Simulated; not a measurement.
# Molecular dynamics of Zn2H2Cl2

System: Zn2H2Cl2.
Method: RKS BLYP-d3bjatm/def2-SVP.

The geometry comes from this level: r2SCAN-D4/def2-SVP. Figures and captions count atoms from 1; the log counts them from 0 in places.

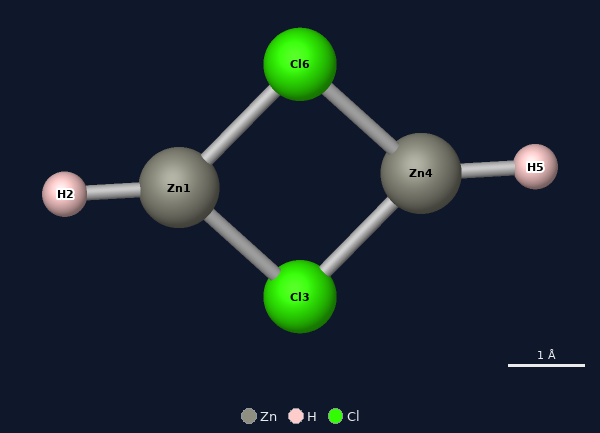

Figure 1. The input geometry (ball-and-stick view, seen at a tilt; atoms are numbered from 1 in the order of the input). Sticks mark near contacts.

## The input
```yaml
crystal:
  periodic: [false, false, false]
  atoms:
    - {symbol: Zn, position_ang: [0.634881, -0.420638, -1.429175]}
    - {symbol: H, position_ang: [1.232264, -0.817248, -2.778420]}
    - {symbol: Cl, position_ang: [0.289616, 1.611235, -0.345519]}
    - {symbol: Zn, position_ang: [-0.634726, 0.420624, 1.429242]}
    - {symbol: H, position_ang: [-1.235291, 0.817485, 2.776999]}
    - {symbol: Cl, position_ang: [-0.286734, -1.611469, 0.346862]}
basis:
  gaussian: {orbitals: def2-SVP}
hamiltonian: {xc: {name: BLYP}, dispersion: d3bjatm}
md: {timestep: 1 fs, n_steps: 15, ensemble: nvt_nose_hoover, temperature: 700, initial_velocities: maxwell_boltzmann, seed: 222}
scf: {omitted_lower_state_checks: [starts]}
```

Launched with:
```bash
dft run in.yaml --threads 4 --pin off --events-out ev --progress --plain --max-ram 3916MiB
```

## What the program printed
```
Functional definition: BLYP
  name "BLYP"
  cite "Becke, Phys. Rev. A 38, 3098 (1988) doi:10.1103/PhysRevA.38.3098"
  cite "Lee, Yang & Parr, Phys. Rev. B 37, 785 (1988) doi:10.1103/PhysRevB.37.785"
  parameter beta = 0.0042
  parameter a = 0.04918
  parameter b = 0.132
  parameter c = 0.2533
  parameter d = 0.349
  exchange = b88_x(beta = beta)
  correlation = lyp_c(a = a, b = b, c = c, d = d)
these checks for a lower state are left out or cut short: starts
1222 factors; their error is unknown
mean field evaluation 1: about -121896.8795 eV, gradient 6.1e1 eV
mean field evaluation 2: about -121889.0123 eV, gradient 9.6e1 eV
mean field evaluation 4: about -121902.3439 eV, gradient 1.4e0 eV
mean field evaluation 8: about -121902.2828 eV, gradient 3.2e-2 eV
mean field -121902.28283725 eV, -4479.8262659339 hartree, gradient 1.9e-5 eV, S^2 0.000000; 0 other end points of the search recorded, 0 dependent functions left out
the calculation of the forces begins
reference -121902.28321546 eV, -4479.8262798329 hartree; 48, 48 occupied and 60, 60 virtual orbitals, 1222 factors
md step     0: t =     0.00 fs  T =   700.0 K  F+E_penalty+E_count = -121902.72356718 eV  E_kin = 0.361928 eV  conserved = -121902.36163919 eV  (23 SCF iters)
these checks for a lower state are left out or cut short: starts, cluster_reference, orbital_swaps, neighbouring_geometries, increment
1222 factors; their error is unknown
mean field evaluation 16: about -121902.3491 eV, gradient 2.4e-3 eV
mean field -121902.27855523 eV, -4479.8261085727 hartree, gradient 9.0e-5 eV, S^2 0.000000; 0 other end points of the search recorded, 0 dependent functions left out
[... from here on the field's lines of each further geometry are left out, up to the last ...]
md step     1: t =     1.00 fs  T =   692.4 K  F+E_penalty+E_count = -121902.71949345 eV  E_kin = 0.357977 eV  conserved = -121902.36151691 eV  (25 SCF iters, 3 dispersion substeps)
md step     2: t =     2.00 fs  T =   682.1 K  F+E_penalty+E_count = -121902.71409224 eV  E_kin = 0.352697 eV  conserved = -121902.36139621 eV  (27 SCF iters, 3 dispersion substeps)
md step     3: t =     3.00 fs  T =   672.7 K  F+E_penalty+E_count = -121902.70916780 eV  E_kin = 0.347825 eV  conserved = -121902.36134687 eV  (27 SCF iters, 3 dispersion substeps)
md step     4: t =     4.00 fs  T =   665.5 K  F+E_penalty+E_count = -121902.70545753 eV  E_kin = 0.344068 eV  conserved = -121902.36139894 eV  (27 SCF iters, 3 dispersion substeps)
md step     5: t =     5.00 fs  T =   658.9 K  F+E_penalty+E_count = -121902.70219016 eV  E_kin = 0.340689 eV  conserved = -121902.36151828 eV  (27 SCF iters, 3 dispersion substeps)
md step     6: t =     6.00 fs  T =   649.8 K  F+E_penalty+E_count = -121902.69759168 eV  E_kin = 0.335992 eV  conserved = -121902.36163013 eV  (27 SCF iters, 3 dispersion substeps)
md step     7: t =     7.00 fs  T =   635.1 K  F+E_penalty+E_count = -121902.68998979 eV  E_kin = 0.328364 eV  conserved = -121902.36167263 eV  (26 SCF iters, 3 dispersion substeps)
md step     8: t =     8.00 fs  T =   613.5 K  F+E_penalty+E_count = -121902.67875658 eV  E_kin = 0.317198 eV  conserved = -121902.36162886 eV  (26 SCF iters, 3 dispersion substeps)
md step     9: t =     9.00 fs  T =   586.3 K  F+E_penalty+E_count = -121902.66458112 eV  E_kin = 0.303155 eV  conserved = -121902.36152574 eV  (26 SCF iters, 3 dispersion substeps)
md step    10: t =    10.00 fs  T =   556.6 K  F+E_penalty+E_count = -121902.64907724 eV  E_kin = 0.287805 eV  conserved = -121902.36140972 eV  (26 SCF iters, 3 dispersion substeps)
md step    11: t =    11.00 fs  T =   527.9 K  F+E_penalty+E_count = -121902.63407259 eV  E_kin = 0.272934 eV  conserved = -121902.36132294 eV  (26 SCF iters, 3 dispersion substeps)
md step    12: t =    12.00 fs  T =   502.7 K  F+E_penalty+E_count = -121902.62094025 eV  E_kin = 0.259892 eV  conserved = -121902.36129097 eV  (26 SCF iters, 3 dispersion substeps)
md step    13: t =    13.00 fs  T =   481.9 K  F+E_penalty+E_count = -121902.61018396 eV  E_kin = 0.249177 eV  conserved = -121902.36131989 eV  (26 SCF iters, 3 dispersion substeps)
md step    14: t =    14.00 fs  T =   464.8 K  F+E_penalty+E_count = -121902.60134168 eV  E_kin = 0.240340 eV  conserved = -121902.36139661 eV  (27 SCF iters, 3 dispersion substeps)
the calculation of the forces begins
reference -121902.15518816 eV, -4479.8215749164 hartree; 48, 48 occupied and 60, 60 virtual orbitals, 1222 factors
these checks for a lower state are left out or cut short: starts
1222 factors; their error is unknown
mean field -121902.15480905 eV, -4479.8215609843 hartree, gradient 1.8e-5 eV, S^2 0.000000; 0 other end points of the search recorded, 0 dependent functions left out
the calculation of the forces begins
reference -121902.15518816 eV, -4479.8215749164 hartree; 48, 48 occupied and 60, 60 virtual orbitals, 1222 factors
md step    15: t =    15.00 fs  T =   449.1 K  F+E_penalty+E_count = -121902.59319502 eV  E_kin = 0.232193 eV  conserved = -121902.36149287 eV  (11 SCF iters, 3 dispersion substeps)
```

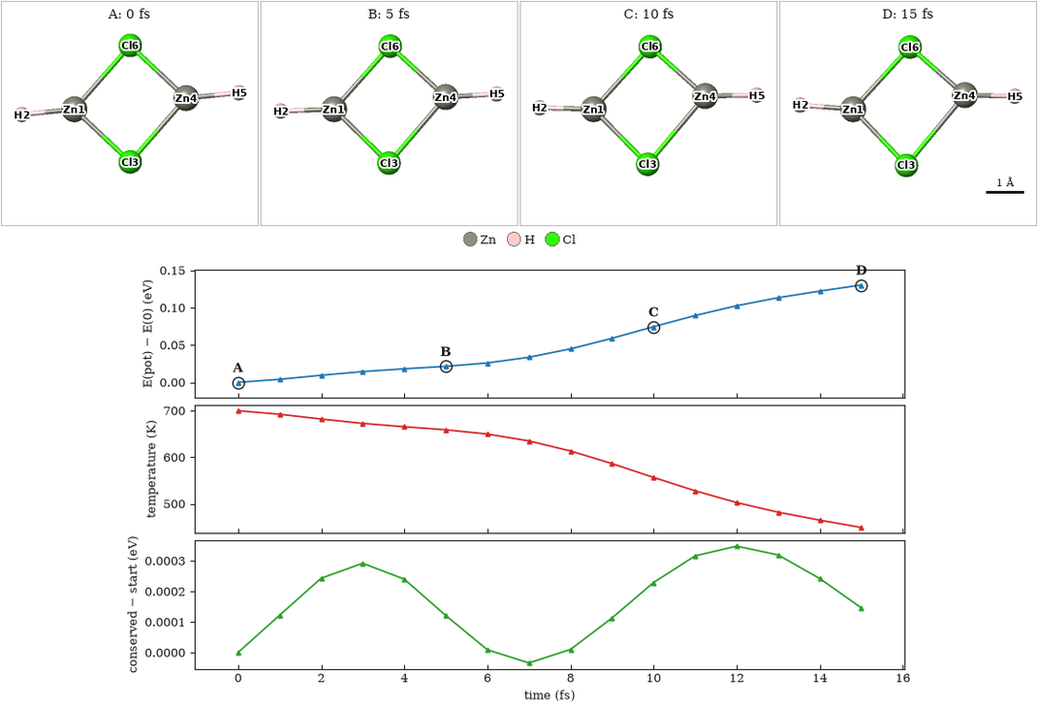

Figure 2. Frames of the molecular dynamics (ball-and-stick, seen at a tilt) above the curves, on which the letters mark them. The trajectory kept here has 16 frames over 15 fs. The temperature starts at 700 K, ranges from 449 to 700 K and averages 523 K over the second half. The potential energy ends 0.130 eV above its first value. The conserved quantity stays within 0.00038 eV. After an unweighted best fit of the last frame on the first, the root-mean-square displacement is 0.12 Å.

```
Total energy: -121902.59357413 eV, -4479.8376853038 hartree
Atom 0 at     0.627751    -0.419729    -1.421813 Å, force     0.302050     0.441167    -0.395325 eV/Å
Atom 1 at     1.232424    -1.066552    -2.682657 Å, force    -0.001336     0.042156    -0.070745 eV/Å
Atom 2 at     0.340328     1.688594    -0.424087 Å, force    -0.165376    -0.382714     0.103836 eV/Å
Atom 3 at    -0.657393     0.344552     1.443980 Å, force     0.119433     1.253784     0.675943 eV/Å
Atom 4 at    -0.987154     0.974927     2.842746 Å, force    -0.063697    -0.148452    -0.310435 eV/Å
Atom 5 at    -0.289553    -1.547594     0.380079 Å, force    -0.191075    -1.205941    -0.003274 eV/Å
Dipole moment:    -0.125925    -0.148549     0.026215 e Å
Checks for a lower state left out: starts
```

## Trajectory as extended XYZ (Å, eV, eV/Å), 16 frames, from step=0 to step=15
```
6
Properties=species:S:1:pos:R:3:forces:R:3 step=0 time_fs=0.0 energy=-121902.72357 temperature=700.0
Zn    0.6349   -0.4206   -1.4292    0.0802  -0.0531  -0.1808
H     1.2323   -0.8172   -2.7784    0.0739  -0.0491  -0.1667
Cl    0.2896    1.6112   -0.3455    0.0709   0.3954  -0.0849
Zn   -0.6347    0.4206    1.4292   -0.0804   0.0531   0.1807
H    -1.2353    0.8175    2.7770   -0.0741   0.0491   0.1666
Cl   -0.2867   -1.6115    0.3469   -0.0706  -0.3954   0.0851
6
Properties=species:S:1:pos:R:3:forces:R:3 step=1 time_fs=1.0 energy=-121902.71949 temperature=692.4
Zn    0.6342   -0.4207   -1.4283    0.0951  -0.0116  -0.1920
H     1.2329   -0.8359   -2.7711    0.0738  -0.0474  -0.1718
Cl    0.2931    1.6162   -0.3508    0.0477   0.3371  -0.0622
Zn   -0.6363    0.4151    1.4300    0.0132   0.0804   0.0273
H    -1.2102    0.8254    2.7714   -0.1448   0.0939   0.3093
Cl   -0.2867   -1.6059    0.3489   -0.0850  -0.4525   0.0894
6
Properties=species:S:1:pos:R:3:forces:R:3 step=2 time_fs=2.0 energy=-121902.71409 temperature=682.1
Zn    0.6335   -0.4207   -1.4274    0.1198   0.0229  -0.2252
H     1.2342   -0.8549   -2.7654    0.0631  -0.0382  -0.1533
Cl    0.2965    1.6213   -0.3560    0.0258   0.2796  -0.0419
Zn   -0.6379    0.4096    1.4309    0.0843   0.1169  -0.0829
H    -1.1864    0.8343    2.7688   -0.1938   0.1291   0.4110
Cl   -0.2866   -1.6004    0.3510   -0.0991  -0.5103   0.0924
6
Properties=species:S:1:pos:R:3:forces:R:3 step=3 time_fs=3.0 energy=-121902.70917 temperature=672.7
Zn    0.6328   -0.4208   -1.4266    0.1530   0.0503  -0.2771
H     1.2361   -0.8743   -2.7612    0.0433  -0.0216  -0.1148
Cl    0.3000    1.6264   -0.3613    0.0049   0.2230  -0.0236
Zn   -0.6395    0.4041    1.4317    0.1269   0.1705  -0.1306
H    -1.1646    0.8444    2.7701   -0.2153   0.1465   0.4518
Cl   -0.2866   -1.5951    0.3531   -0.1128  -0.5687   0.0943
6
Properties=species:S:1:pos:R:3:forces:R:3 step=4 time_fs=4.0 energy=-121902.70546 temperature=665.5
Zn    0.6321   -0.4208   -1.4258    0.1919   0.0714  -0.3416
H     1.2384   -0.8940   -2.7581    0.0169   0.0009  -0.0621
Cl    0.3035    1.6316   -0.3666   -0.0149   0.1674  -0.0067
Zn   -0.6410    0.3986    1.4324    0.1406   0.2469  -0.1071
H    -1.1447    0.8559    2.7757   -0.2087   0.1410   0.4226
Cl   -0.2866   -1.5899    0.3552   -0.1258  -0.6277   0.0950
6
Properties=species:S:1:pos:R:3:forces:R:3 step=5 time_fs=5.0 energy=-121902.70219 temperature=658.9
Zn    0.6315   -0.4208   -1.4250    0.2333   0.0884  -0.4113
H     1.2409   -0.9136   -2.7556   -0.0127   0.0273  -0.0031
Cl    0.3069    1.6368   -0.3719   -0.0338   0.1128   0.0092
Zn   -0.6426    0.3932    1.4332    0.1305   0.3466  -0.0180
H    -1.1269    0.8687    2.7854   -0.1793   0.1120   0.3288
Cl   -0.2867   -1.5849    0.3574   -0.1381  -0.6871   0.0944
6
Properties=species:S:1:pos:R:3:forces:R:3 step=6 time_fs=6.0 energy=-121902.69759 temperature=649.8
Zn    0.6309   -0.4208   -1.4243    0.2736   0.1035  -0.4786
H     1.2433   -0.9330   -2.7531   -0.0418   0.0548   0.0546
Cl    0.3104    1.6421   -0.3772   -0.0517   0.0592   0.0242
Zn   -0.6441    0.3878    1.4340    0.1054   0.4655   0.1192
H    -1.1108    0.8826    2.7982   -0.1362   0.0636   0.1882
Cl   -0.2867   -1.5800    0.3596   -0.1493  -0.7466   0.0924
6
Properties=species:S:1:pos:R:3:forces:R:3 step=7 time_fs=7.0 energy=-121902.68999 temperature=635.1
Zn    0.6304   -0.4208   -1.4237    0.3096   0.1194  -0.5365
H     1.2453   -0.9518   -2.7501   -0.0673   0.0805   0.1041
Cl    0.3138    1.6474   -0.3825   -0.0687   0.0065   0.0383
Zn   -0.6456    0.3825    1.4347    0.0748   0.5961   0.2806
H    -1.0960    0.8972    2.8128   -0.0891   0.0034   0.0247
Cl   -0.2869   -1.5754    0.3618   -0.1592  -0.8060   0.0888
6
Properties=species:S:1:pos:R:3:forces:R:3 step=8 time_fs=8.0 energy=-121902.67876 temperature=613.5
Zn    0.6298   -0.4208   -1.4232    0.3387   0.1385  -0.5801
H     1.2466   -0.9699   -2.7461   -0.0867   0.1019   0.1400
Cl    0.3172    1.6527   -0.3877   -0.0846  -0.0454   0.0514
Zn   -0.6471    0.3772    1.4356    0.0466   0.7295   0.4432
H    -1.0821    0.9117    2.8277   -0.0462  -0.0599  -0.1379
Cl   -0.2870   -1.5710    0.3640   -0.1678  -0.8646   0.0834
6
Properties=species:S:1:pos:R:3:forces:R:3 step=9 time_fs=9.0 energy=-121902.66458 temperature=586.3
Zn    0.6294   -0.4207   -1.4227    0.3592   0.1627  -0.6056
H     1.2471   -0.9870   -2.7407   -0.0981   0.1169   0.1588
Cl    0.3206    1.6579   -0.3930   -0.0995  -0.0965   0.0634
Zn   -0.6486    0.3721    1.4364    0.0260   0.8576   0.5884
H    -1.0686    0.9257    2.8412   -0.0127  -0.1187  -0.2810
Cl   -0.2872   -1.5668    0.3662   -0.1750  -0.9220   0.0760
6
Properties=species:S:1:pos:R:3:forces:R:3 step=10 time_fs=10.0 energy=-121902.64908 temperature=556.6
Zn    0.6290   -0.4206   -1.4224    0.3702   0.1934  -0.6114
H     1.2467   -1.0030   -2.7338   -0.1006   0.1241   0.1587
Cl    0.3240    1.6632   -0.3982   -0.1133  -0.1468   0.0741
Zn   -0.6501    0.3671    1.4374    0.0158   0.9740   0.7035
H    -1.0552    0.9385    2.8521    0.0086  -0.1671  -0.3918
Cl   -0.2875   -1.5629    0.3685   -0.1807  -0.9775   0.0668
6
Properties=species:S:1:pos:R:3:forces:R:3 step=11 time_fs=11.0 energy=-121902.63407 temperature=527.9
Zn    0.6286   -0.4205   -1.4221    0.3714   0.2313  -0.5972
H     1.2453   -1.0177   -2.7255   -0.0940   0.1225   0.1396
Cl    0.3273    1.6684   -0.4034   -0.1260  -0.1962   0.0832
Zn   -0.6515    0.3623    1.4385    0.0167   1.0738   0.7814
H    -1.0417    0.9498    2.8592    0.0170  -0.2009  -0.4628
Cl   -0.2878   -1.5593    0.3708   -0.1851  -1.0305   0.0558
6
Properties=species:S:1:pos:R:3:forces:R:3 step=12 time_fs=12.0 energy=-121902.62094 temperature=502.7
Zn    0.6283   -0.4204   -1.4219    0.3634   0.2764  -0.5647
H     1.2430   -1.0314   -2.7157   -0.0789   0.1122   0.1031
Cl    0.3306    1.6736   -0.4086   -0.1376  -0.2446   0.0908
Zn   -0.6530    0.3576    1.4397    0.0285   1.1536   0.8183
H    -1.0281    0.9591    2.8618    0.0127  -0.2173  -0.4906
Cl   -0.2882   -1.5559    0.3731   -0.1882  -1.0803   0.0431
6
Properties=species:S:1:pos:R:3:forces:R:3 step=13 time_fs=13.0 energy=-121902.61018 temperature=481.9
Zn    0.6281   -0.4202   -1.4218    0.3477   0.3279  -0.5168
H     1.2399   -1.0439   -2.7050   -0.0568   0.0940   0.0524
Cl    0.3339    1.6787   -0.4138   -0.1480  -0.2920   0.0967
Zn   -0.6545    0.3531    1.4410    0.0504   1.2111   0.8126
H    -1.0143    0.9664    2.8598   -0.0031  -0.2146  -0.4738
Cl   -0.2886   -1.5528    0.3754   -0.1902  -1.1264   0.0288
6
Properties=species:S:1:pos:R:3:forces:R:3 step=14 time_fs=14.0 energy=-121902.60134 temperature=464.8
Zn    0.6279   -0.4200   -1.4218    0.3262   0.3837  -0.4583
H     1.2363   -1.0556   -2.6938   -0.0300   0.0697  -0.0076
Cl    0.3371    1.6837   -0.4190   -0.1573  -0.3381   0.1010
Zn   -0.6559    0.3487    1.4424    0.0812   1.2446   0.7644
H    -1.0006    0.9716    2.8533   -0.0291  -0.1916  -0.4129
Cl   -0.2890   -1.5500    0.3777   -0.1911  -1.1683   0.0133
6
Properties=species:S:1:pos:R:3:forces:R:3 step=15 time_fs=15.0 energy=-121902.59319 temperature=449.1
Zn    0.6278   -0.4197   -1.4218    0.3020   0.4412  -0.3953
H     1.2324   -1.0666   -2.6827   -0.0013   0.0422  -0.0707
Cl    0.3403    1.6886   -0.4241   -0.1654  -0.3827   0.1038
Zn   -0.6574    0.3446    1.4440    0.1194   1.2538   0.6759
H    -0.9872    0.9749    2.8427   -0.0637  -0.1485  -0.3104
Cl   -0.2896   -1.5476    0.3801   -0.1911  -1.2059  -0.0033
```

## Summary

```csv
quantity,value
outcome,finished
mean temperature over the second half,523 K
trajectory,"15 steps, 15 fs"
ensemble,nvt_nose_hoover
temperature in the input,700 K
time step,1 fs
potential energy (last step),−121902.5936 eV
mean-field energy (last step),−121902.1552 eV
dispersion energy (last step),−0.4384 eV
SCF solution under orbital rotations (last step),stable
largest force (length of the vector) (last step),1.429 eV/Å
dipole moment (last step),0.94 D
hardware,"4 threads of Arm Neoverse V2, 23 GiB of memory available, shared host"
wall time,19 s (CPU time 70 s)
peak memory,0.4 GiB
```

So short a trajectory is not equilibrated.
